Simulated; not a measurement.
**Run report: CH5BMg, single-point calculation**

- system: CH5BMg
- method: RKS r2SCAN-D4/def2-TZVPP

The geometry comes from this level: PBE0-D4/def2-TZVP.

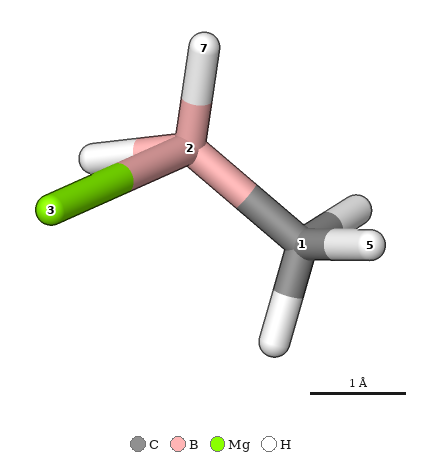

**Figure 1.** The input geometry (stick view, seen at a tilt; atoms are numbered from 1 in the order of the input). Sticks mark near contacts. Bond lengths as drawn: B–C 1.57 Å, B–H 1.21 Å, B–Mg 2.55 Å and C–H 1.09 to 1.10 Å.

Key numbers

| quantity | value |
| --- | --- |
| outcome | converged |
| total energy | −7237.0675 eV |
| mean-field energy | −7237.0322 eV |
| dispersion energy | −0.0352 eV |
| SCF solution under orbital rotations | stable |
| hardware | 2 threads of Arm Neoverse V2, 95 GiB of memory available, shared host |
| wall time | 2.8 s (CPU time 5.1 s) |
| peak memory | 0.18 GiB |

The input
```yaml
crystal:
  periodic: [false, false, false]
  atoms:
    - {symbol: C, position_ang: [-0.378078, 0.946901, -0.694620]}
    - {symbol: B, position_ang: [-0.067903, 0.419389, 0.751056]}
    - {symbol: Mg, position_ang: [1.360323, -1.690008, 0.625356]}
    - {symbol: H, position_ang: [-0.995644, 1.848043, -0.540675]}
    - {symbol: H, position_ang: [0.493228, 1.275983, -1.263949]}
    - {symbol: H, position_ang: [-0.978068, 0.276504, -1.312841]}
    - {symbol: H, position_ang: [0.831494, 0.890690, 1.401951]}
    - {symbol: H, position_ang: [-0.868229, -0.257759, 1.347478]}
basis:
  gaussian: {orbitals: def2-TZVPP}
hamiltonian: {xc: r2scan, dispersion: d4}
```

Launched with:
```bash
dft run in.yaml --threads 2 --pin off --events-out ev --progress --plain --max-ram 4352MiB
```

Output
```
Functional definition: r2SCAN
  name "r2SCAN"
  cite "Furness, Kaplan, Ning, Perdew & Sun, J. Phys. Chem. Lett. 11, 8208 (2020) doi:10.1021/acs.jpclett.0c02405"
  cite "Furness, Kaplan, Ning, Perdew & Sun, J. Phys. Chem. Lett. 11, 9248 (2020) doi:10.1021/acs.jpclett.0c03077"
  parent r2scan
  parameter k0 = 0.174
  parameter k1 = 0.065
  parameter a1 = 4.9479
  exchange = r2scan_x(k0 = k0, k1 = k1, a1 = a1)
  correlation = r2scan_c
932 factors; their error is unknown
mean field evaluation 1: about -7214.9278 eV, gradient 7.7e1 eV
mean field evaluation 2: about -7040.1073 eV, gradient 1.8e2 eV
mean field evaluation 4: about -7235.2707 eV, gradient 1.8e1 eV
mean field evaluation 8: about -7237.0486 eV, gradient 3.0e-1 eV
mean field evaluation 16: about -7237.0322 eV, gradient 2.2e-4 eV
mean field -7237.03223080 eV, -265.9560290452 hartree, gradient 1.1e-5 eV, S^2 0.000000; 0 other end points of the search recorded, 0 dependent functions left out
reference -7237.03224586 eV, -265.9560295986 hartree; 14, 14 occupied and 150, 150 virtual orbitals, 932 factors
Total energy: -7237.06747807 eV, -265.9573243584 hartree
```
